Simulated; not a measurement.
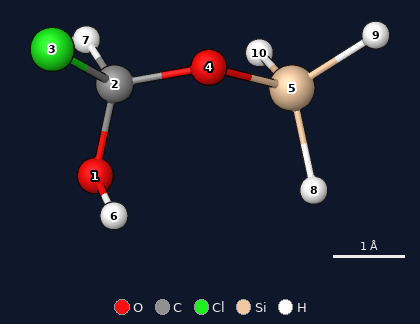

Figure 1. The structure as given in the input (ball-and-stick view, seen at a tilt; atoms are numbered from 1 in the order of the input). Bond lengths as drawn: C–Cl 1.80 Å, C–H 1.09 Å, C–O 1.37 Å, H–O 0.97 Å, H–Si 1.48 to 1.49 Å and O–Si 1.66 Å.

## Molecular dynamics of CH5ClO2Si (part 1 of 2)

The run: molecular dynamics of CH5ClO2Si, SMILES OC(Cl)O[SiH3]. Method and program: RKS BLYP/def2-SVP.

The geometry comes from this level: PBE0-D4/def2-TZVP. Figures and captions count atoms from 1; the log counts them from 0 in places.

Input
```yaml
crystal:
  periodic: [false, false, false]
  atoms:
    - {symbol: O, position_ang: [-1.195654, 1.232254, 0.124439]}
    - {symbol: C, position_ang: [-0.057599, 0.853217, 0.783255]}
    - {symbol: Cl, position_ang: [-0.228405, 1.084911, 2.563154]}
    - {symbol: O, position_ang: [0.274576, -0.463429, 0.583300]}
    - {symbol: Si, position_ang: [0.552834, -1.102544, -0.927693]}
    - {symbol: H, position_ang: [-1.931798, 0.701653, 0.453455]}
    - {symbol: H, position_ang: [0.734958, 1.534484, 0.468149]}
    - {symbol: H, position_ang: [-0.719800, -1.353205, -1.647377]}
    - {symbol: H, position_ang: [1.262237, -2.376457, -0.682580]}
    - {symbol: H, position_ang: [1.391751, -0.162082, -1.715199]}
basis:
  gaussian: {orbitals: def2-SVP}
hamiltonian: {xc: {name: BLYP}}
md: {timestep: 1 fs, n_steps: 50, ensemble: nve, temperature: 1500, initial_velocities: maxwell_boltzmann, seed: 290}
```

Launched with:
```bash
dft run in.yaml --threads 4 --pin off --events-out ev --progress --plain --max-ram 10444MiB
```

Output
```
Functional definition: BLYP
  name "BLYP"
  cite "Becke, Phys. Rev. A 38, 3098 (1988) doi:10.1103/PhysRevA.38.3098"
  cite "Lee, Yang & Parr, Phys. Rev. B 37, 785 (1988) doi:10.1103/PhysRevB.37.785"
  parameter beta = 0.0042
  parameter a = 0.04918
  parameter b = 0.132
  parameter c = 0.2533
  parameter d = 0.349
  exchange = b88_x(beta = beta)
  correlation = lyp_c(a = a, b = b, c = c, d = d)
1125 factors; their error is unknown
mean field evaluation 1: about -25594.1898 eV, gradient 6.3e1 eV
mean field evaluation 2: about -25571.2813 eV, gradient 1.3e2 eV
mean field evaluation 4: about -25601.2180 eV, gradient 8.8e0 eV
mean field evaluation 8: about -25601.3471 eV, gradient 1.4e-1 eV
mean field evaluation 16: about -25601.2793 eV, gradient 4.8e-5 eV
mean field -25601.27932543 eV, -940.8296620392 hartree, gradient 4.8e-5 eV, S^2 0.000000; 0 other end points of the search recorded, 0 dependent functions left out
the calculation of the forces begins
reference -25601.27967173 eV, -940.8296747655 hartree; 29, 29 occupied and 74, 74 virtual orbitals, 1125 factors
md step     0: t =     0.00 fs  T =  1500.0 K  F+E_penalty+E_count = -25601.27932543 eV  E_kin = 1.551120 eV  conserved = -25599.72820544 eV  (27 SCF iters)
these checks for a lower state are left out or cut short: starts, cluster_reference, orbital_swaps, neighbouring_geometries, increment
1125 factors; their error is unknown
mean field -25601.06787006 eV, -940.8218911976 hartree, gradient 1.3e-5 eV, S^2 0.000000; 0 other end points of the search recorded, 0 dependent functions left out
the calculation of the forces begins
reference -25601.06821496 eV, -940.8219038724 hartree; 29, 29 occupied and 74, 74 virtual orbitals, 1125 factors
md step     1: t =     1.00 fs  T =  1315.6 K  F+E_penalty+E_count = -25601.06787006 eV  E_kin = 1.360400 eV  conserved = -25599.70747014 eV  (29 SCF iters)
[... from here on the SCF iterations and repeated set-up lines of each step are left out, up to the last step ...]
md step     2: t =     2.00 fs  T =  1116.6 K  F+E_penalty+E_count = -25600.84948310 eV  E_kin = 1.154697 eV  conserved = -25599.69478642 eV  (29 SCF iters)
md step     3: t =     3.00 fs  T =  1033.5 K  F+E_penalty+E_count = -25600.78499917 eV  E_kin = 1.068714 eV  conserved = -25599.71628531 eV  (30 SCF iters)
md step     4: t =     4.00 fs  T =   867.6 K  F+E_penalty+E_count = -25600.60721956 eV  E_kin = 0.897208 eV  conserved = -25599.71001117 eV  (30 SCF iters)
md step     5: t =     5.00 fs  T =   632.0 K  F+E_penalty+E_count = -25600.35185496 eV  E_kin = 0.653532 eV  conserved = -25599.69832273 eV  (30 SCF iters)
md step     6: t =     6.00 fs  T =   472.5 K  F+E_penalty+E_count = -25600.18231219 eV  E_kin = 0.488653 eV  conserved = -25599.69365876 eV  (30 SCF iters)
md step     7: t =     7.00 fs  T =   464.5 K  F+E_penalty+E_count = -25600.17497315 eV  E_kin = 0.480374 eV  conserved = -25599.69459951 eV  (30 SCF iters)
md step     8: t =     8.00 fs  T =   594.1 K  F+E_penalty+E_count = -25600.31517917 eV  E_kin = 0.614359 eV  conserved = -25599.70082060 eV  (30 SCF iters)
md step     9: t =     9.00 fs  T =   763.7 K  F+E_penalty+E_count = -25600.50265535 eV  E_kin = 0.789770 eV  conserved = -25599.71288581 eV  (29 SCF iters)
md step    10: t =    10.00 fs  T =   818.4 K  F+E_penalty+E_count = -25600.56515167 eV  E_kin = 0.846285 eV  conserved = -25599.71886661 eV  (30 SCF iters)
md step    11: t =    11.00 fs  T =   737.4 K  F+E_penalty+E_count = -25600.45913321 eV  E_kin = 0.762482 eV  conserved = -25599.69665082 eV  (30 SCF iters)
md step    12: t =    12.00 fs  T =   744.7 K  F+E_penalty+E_count = -25600.46830966 eV  E_kin = 0.770130 eV  conserved = -25599.69817940 eV  (30 SCF iters)
md step    13: t =    13.00 fs  T =   836.1 K  F+E_penalty+E_count = -25600.58060797 eV  E_kin = 0.864620 eV  conserved = -25599.71598827 eV  (30 SCF iters)
md step    14: t =    14.00 fs  T =   819.8 K  F+E_penalty+E_count = -25600.55775263 eV  E_kin = 0.847748 eV  conserved = -25599.71000428 eV  (30 SCF iters)
md step    15: t =    15.00 fs  T =   723.6 K  F+E_penalty+E_count = -25600.45035260 eV  E_kin = 0.748285 eV  conserved = -25599.70206765 eV  (30 SCF iters)
md step    16: t =    16.00 fs  T =   654.7 K  F+E_penalty+E_count = -25600.37568186 eV  E_kin = 0.676999 eV  conserved = -25599.69868334 eV  (30 SCF iters)
md step    17: t =    17.00 fs  T =   664.7 K  F+E_penalty+E_count = -25600.38737121 eV  E_kin = 0.687393 eV  conserved = -25599.69997866 eV  (30 SCF iters)
md step    18: t =    18.00 fs  T =   724.6 K  F+E_penalty+E_count = -25600.45845123 eV  E_kin = 0.749276 eV  conserved = -25599.70917516 eV  (29 SCF iters)
md step    19: t =    19.00 fs  T =   708.7 K  F+E_penalty+E_count = -25600.45217732 eV  E_kin = 0.732808 eV  conserved = -25599.71936886 eV  (30 SCF iters)
md step    20: t =    20.00 fs  T =   569.6 K  F+E_penalty+E_count = -25600.28376255 eV  E_kin = 0.589044 eV  conserved = -25599.69471843 eV  (30 SCF iters)
md step    21: t =    21.00 fs  T =   600.4 K  F+E_penalty+E_count = -25600.31046994 eV  E_kin = 0.620834 eV  conserved = -25599.68963634 eV  (30 SCF iters)
md step    22: t =    22.00 fs  T =   831.9 K  F+E_penalty+E_count = -25600.58198932 eV  E_kin = 0.860250 eV  conserved = -25599.72173900 eV  (30 SCF iters)
md step    23: t =    23.00 fs  T =   924.9 K  F+E_penalty+E_count = -25600.67144213 eV  E_kin = 0.956398 eV  conserved = -25599.71504418 eV  (30 SCF iters)
md step    24: t =    24.00 fs  T =   873.9 K  F+E_penalty+E_count = -25600.60725464 eV  E_kin = 0.903709 eV  conserved = -25599.70354531 eV  (31 SCF iters)
md step    25: t =    25.00 fs  T =   828.5 K  F+E_penalty+E_count = -25600.55635360 eV  E_kin = 0.856737 eV  conserved = -25599.69961636 eV  (30 SCF iters)
md step    26: t =    26.00 fs  T =   859.7 K  F+E_penalty+E_count = -25600.58909077 eV  E_kin = 0.889037 eV  conserved = -25599.70005332 eV  (30 SCF iters)
md step    27: t =    27.00 fs  T =   963.2 K  F+E_penalty+E_count = -25600.70039767 eV  E_kin = 0.996007 eV  conserved = -25599.70439088 eV  (30 SCF iters)
md step    28: t =    28.00 fs  T =  1067.6 K  F+E_penalty+E_count = -25600.81796591 eV  E_kin = 1.103938 eV  conserved = -25599.71402780 eV  (30 SCF iters)
md step    29: t =    29.00 fs  T =  1052.1 K  F+E_penalty+E_count = -25600.80455695 eV  E_kin = 1.087968 eV  conserved = -25599.71658893 eV  (30 SCF iters)
md step    30: t =    30.00 fs  T =   919.8 K  F+E_penalty+E_count = -25600.64905924 eV  E_kin = 0.951162 eV  conserved = -25599.69789744 eV  (29 SCF iters)
md step    31: t =    31.00 fs  T =   845.1 K  F+E_penalty+E_count = -25600.57705210 eV  E_kin = 0.873942 eV  conserved = -25599.70310997 eV  (30 SCF iters)
md step    32: t =    32.00 fs  T =   801.1 K  F+E_penalty+E_count = -25600.54142681 eV  E_kin = 0.828395 eV  conserved = -25599.71303153 eV  (31 SCF iters)
md step    33: t =    33.00 fs  T =   673.0 K  F+E_penalty+E_count = -25600.40106677 eV  E_kin = 0.695929 eV  conserved = -25599.70513732 eV  (31 SCF iters)
md step    34: t =    34.00 fs  T =   527.2 K  F+E_penalty+E_count = -25600.24261480 eV  E_kin = 0.545173 eV  conserved = -25599.69744197 eV  (31 SCF iters)
md step    35: t =    35.00 fs  T =   468.6 K  F+E_penalty+E_count = -25600.17967103 eV  E_kin = 0.484523 eV  conserved = -25599.69514804 eV  (31 SCF iters)
md step    36: t =    36.00 fs  T =   535.3 K  F+E_penalty+E_count = -25600.25075468 eV  E_kin = 0.553551 eV  conserved = -25599.69720365 eV  (30 SCF iters)
md step    37: t =    37.00 fs  T =   695.7 K  F+E_penalty+E_count = -25600.42295223 eV  E_kin = 0.719384 eV  conserved = -25599.70356784 eV  (30 SCF iters)
md step    38: t =    38.00 fs  T =   854.4 K  F+E_penalty+E_count = -25600.59642034 eV  E_kin = 0.883553 eV  conserved = -25599.71286756 eV  (28 SCF iters)
md step    39: t =    39.00 fs  T =   903.6 K  F+E_penalty+E_count = -25600.64596776 eV  E_kin = 0.934445 eV  conserved = -25599.71152286 eV  (30 SCF iters)
md step    40: t =    40.00 fs  T =   879.5 K  F+E_penalty+E_count = -25600.60716925 eV  E_kin = 0.909449 eV  conserved = -25599.69772012 eV  (30 SCF iters)
md step    41: t =    41.00 fs  T =   896.9 K  F+E_penalty+E_count = -25600.63567909 eV  E_kin = 0.927420 eV  conserved = -25599.70825913 eV  (30 SCF iters)
md step    42: t =    42.00 fs  T =   871.9 K  F+E_penalty+E_count = -25600.61441325 eV  E_kin = 0.901650 eV  conserved = -25599.71276314 eV  (30 SCF iters)
md step    43: t =    43.00 fs  T =   749.1 K  F+E_penalty+E_count = -25600.47706138 eV  E_kin = 0.774632 eV  conserved = -25599.70242971 eV  (30 SCF iters)
md step    44: t =    44.00 fs  T =   643.9 K  F+E_penalty+E_count = -25600.36167355 eV  E_kin = 0.665868 eV  conserved = -25599.69580567 eV  (30 SCF iters)
md step    45: t =    45.00 fs  T =   651.8 K  F+E_penalty+E_count = -25600.37115954 eV  E_kin = 0.674058 eV  conserved = -25599.69710183 eV  (30 SCF iters)
md step    46: t =    46.00 fs  T =   755.6 K  F+E_penalty+E_count = -25600.48650033 eV  E_kin = 0.781362 eV  conserved = -25599.70513869 eV  (29 SCF iters)
md step    47: t =    47.00 fs  T =   836.1 K  F+E_penalty+E_count = -25600.58117199 eV  E_kin = 0.864571 eV  conserved = -25599.71660071 eV  (30 SCF iters)
md step    48: t =    48.00 fs  T =   767.7 K  F+E_penalty+E_count = -25600.50510135 eV  E_kin = 0.793885 eV  conserved = -25599.71121671 eV  (30 SCF iters)
md step    49: t =    49.00 fs  T =   669.9 K  F+E_penalty+E_count = -25600.38028322 eV  E_kin = 0.692709 eV  conserved = -25599.68757384 eV  (30 SCF iters)
these checks for a lower state are left out or cut short: starts, cluster_reference, orbital_swaps, neighbouring_geometries, increment
1125 factors; their error is unknown
mean field -25600.49567694 eV, -940.8008634885 hartree, gradient 1.7e-5 eV, S^2 0.000000; 0 other end points of the search recorded, 0 dependent functions left out
the calculation of the forces begins
reference -25600.49602919 eV, -940.8008764334 hartree; 29, 29 occupied and 74, 74 virtual orbitals, 1125 factors
1125 factors; their error is unknown
mean field evaluation 416: about -25600.5641 eV, gradient 1.6e-1 eV
mean field -25600.49567694 eV, -940.8008634885 hartree, gradient 1.7e-5 eV, S^2 0.000000; 1 other end points of the search recorded, 0 dependent functions left out
the calculation of the forces begins
reference -25600.49602919 eV, -940.8008764334 hartree; 29, 29 occupied and 74, 74 virtual orbitals, 1125 factors
md step    50: t =    50.00 fs  T =   762.6 K  F+E_penalty+E_count = -25600.49567694 eV  E_kin = 0.788606 eV  conserved = -25599.70707051 eV  (29 SCF iters)
```

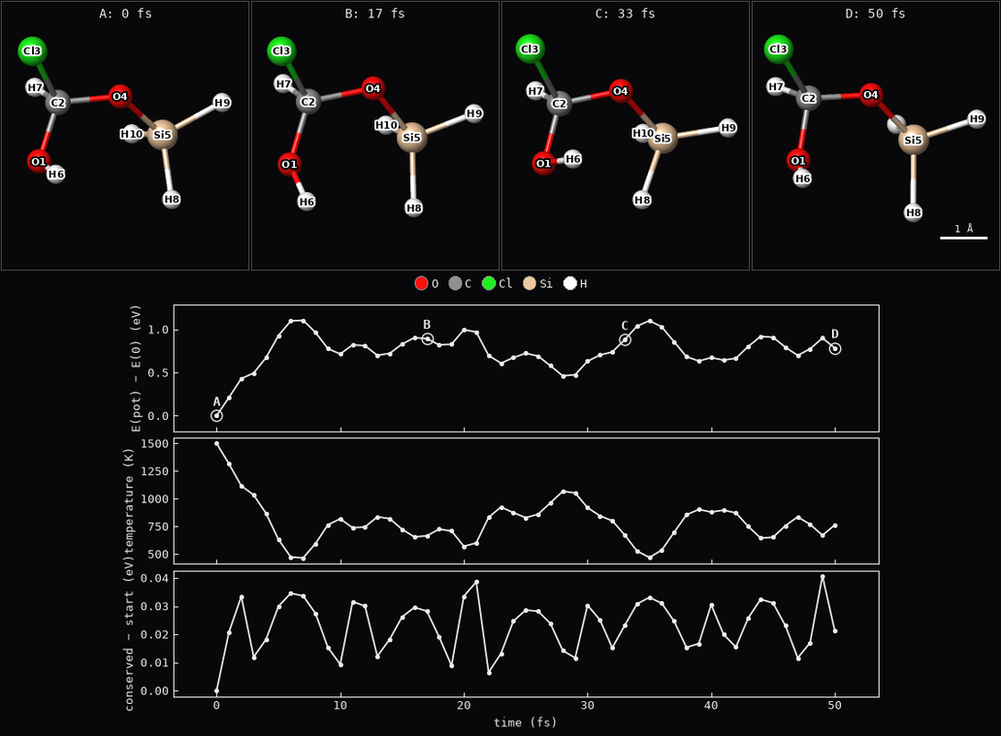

Figure 2. Frames of the molecular dynamics (ball-and-stick, seen at a tilt) above the curves, on which the letters mark them. The trajectory kept here has 51 frames over 50 fs. The temperature starts at 1500 K, ranges from 465 to 1500 K and averages 788 K over the second half. The potential energy ends 0.784 eV above its first value. The conserved quantity stays within 0.041 eV. After an unweighted best fit of the last frame on the first, the root-mean-square displacement is 0.23 Å.

```
Total energy: -25600.49602919 eV, -940.8008764334 hartree
Atom 0 at    -1.137827     1.043733     0.080855 Å, force     3.026181     2.854409    -1.945912 eV/Å
Atom 1 at     0.056528     0.864429     0.790796 Å, force    -2.429291     0.102571    -0.296432 eV/Å
Atom 2 at    -0.285065     1.155933     2.692488 Å, force     0.474507    -0.426809    -1.047149 eV/Å
Atom 3 at     0.404265    -0.436392     0.499953 Å, force     1.114595     0.836477     2.347173 eV/Å
Atom 4 at     0.478995    -1.110164    -1.005059 Å, force     0.220020    -0.261920    -2.720825 eV/Å
Atom 5 at    -1.969498     0.789069     0.374694 Å, force    -2.560626    -1.295852     1.925873 eV/Å
Atom 6 at     0.721588     1.750632     0.493310 Å, force    -0.119642    -1.292622     0.360205 eV/Å
Atom 7 at    -0.772278    -1.103756    -1.996494 Å, force     0.890970     0.159107     1.050158 eV/Å
Atom 8 at     0.799975    -2.521037    -0.723985 Å, force     0.081857    -0.337937     0.055124 eV/Å
Atom 9 at     1.671356    -0.426487    -1.739201 Å, force    -0.698570    -0.337424     0.271785 eV/Å
Dipole moment:    -0.155099    -0.017330    -0.264167 e Å
```

Trajectory as extended XYZ (Å, eV, eV/Å), 20 of the 51 frames kept, from step=0 to step=50
```
10
Properties=species:S:1:pos:R:3:forces:R:3 step=0 time_fs=0.0 energy=-25601.27932 temperature=1500.0
O    -1.1957    1.2323    0.1244   -0.0733   0.7228  -0.7694
C    -0.0576    0.8532    0.7833   -0.0407   0.1411   0.0551
Cl   -0.2284    1.0849    2.5632   -0.0536   0.1677   1.0086
O     0.2746   -0.4634    0.5833    0.0949  -0.3995   0.7808
Si    0.5528   -1.1025   -0.9277    0.1427  -0.4264  -0.7815
H    -1.9318    0.7017    0.4535   -0.5890  -0.4328   0.2710
H     0.7350    1.5345    0.4681    0.4447   0.4019  -0.2106
H    -0.7198   -1.3532   -1.6474   -0.2186  -0.0905  -0.1777
H     1.2622   -2.3765   -0.6826    0.1257  -0.2396  -0.0008
H     1.3918   -0.1621   -1.7152    0.1672   0.1555  -0.1755
10
Properties=species:S:1:pos:R:3:forces:R:3 step=3 time_fs=3.0 energy=-25600.78500 temperature=1033.5
O    -1.1871    1.2528    0.1107   -0.3992  -0.2082  -0.3989
C    -0.1144    0.8063    0.8196    2.9885   2.5997  -1.0075
Cl   -0.2248    1.0890    2.5538   -0.4419  -0.0303   1.6578
O     0.3220   -0.4635    0.5904   -0.8624  -1.0242   0.9223
Si    0.5391   -1.0947   -0.9212   -0.1643   0.0831  -2.6264
H    -1.8016    0.6081    0.4341   -2.4915  -0.8422  -0.0177
H     0.6544    1.5154    0.4742    0.6810   0.1930   0.1802
H    -0.7495   -1.3896   -1.7941    0.8144   0.3853   0.8045
H     1.1979   -2.3660   -0.7088    0.3974  -0.7642   0.1884
H     1.4800   -0.1488   -1.7092   -0.5219  -0.3920   0.2973
10
Properties=species:S:1:pos:R:3:forces:R:3 step=5 time_fs=5.0 energy=-25600.35186 temperature=632.0
O    -1.1809    1.2672    0.0994   -3.5344  -4.0098   1.1890
C    -0.1419    0.7842    0.8402    4.0788   3.5797  -1.7040
Cl   -0.2229    1.0917    2.5498   -0.6287  -0.1148   2.0599
O     0.3514   -0.4664    0.5978   -1.3303  -1.0707   0.9577
Si    0.5298   -1.0895   -0.9210    0.2613  -0.3154  -2.9405
H    -1.8469    0.4905    0.4336    0.3357   2.4356  -1.5294
H     0.6327    1.5140    0.4841    0.4196  -0.1304   0.3924
H    -0.7358   -1.3981   -1.8588    0.8672   0.5213   1.0555
H     1.1723   -2.3923   -0.7183    0.2223  -0.4241   0.1654
H     1.5178   -0.1557   -1.6936   -0.6915  -0.4714   0.3541
```

Run time: the run behind this (10 atoms in its input) took 51 s of wall time on 4 threads of Arm Neoverse V1. The host was shared with other jobs. The program was a development build.
